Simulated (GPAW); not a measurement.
# The band structure of Cu₃N

Cu₃N (space group Pm3̄m, No. 221), with a = 3.807 Å. These bands were computed with PBE in GPAW (a plane-wave cutoff of 600 eV). Dots are the computed points. Zero is the top of the valence band.

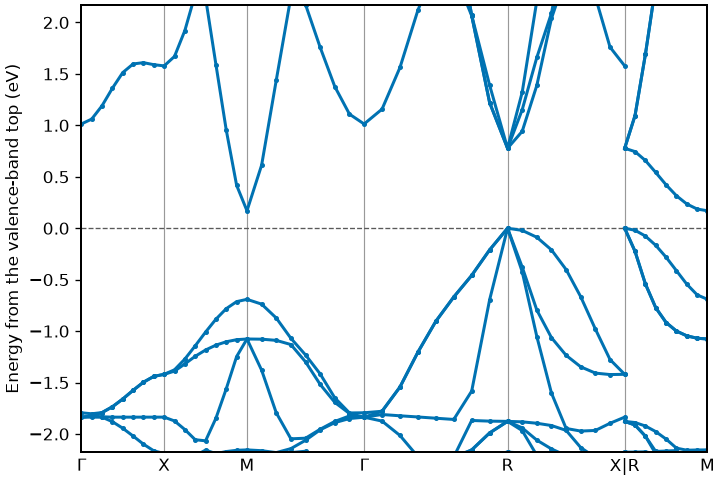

**Where on the path does the valence band peak?** At R.

**Where is the bottom of the conduction band?** At M.

**Is the gap on this path direct, and how large is it?** Indirect, 0.17 eV; the smallest vertical gap is 0.70 eV.

PBE as a rule gives too small a gap, so the measured one is probably larger.

Wall times in the study that this comes from, which may hold more runs than are used here (GPAW, PBE, Cu3N, 4 atoms, cutoff 600 eV), all on 4 MPI ranks of Intel Xeon Platinum 8559C (Emerald Rapids), shared host:

| run | k-mesh | wall time |
| --- | --- | --- |
| SCF | 6×6×6 | 7.4 s |
| bands | – | 8.8 s |

Each time is that of one step. Some steps read the files of earlier runs, which need not all be listed here.
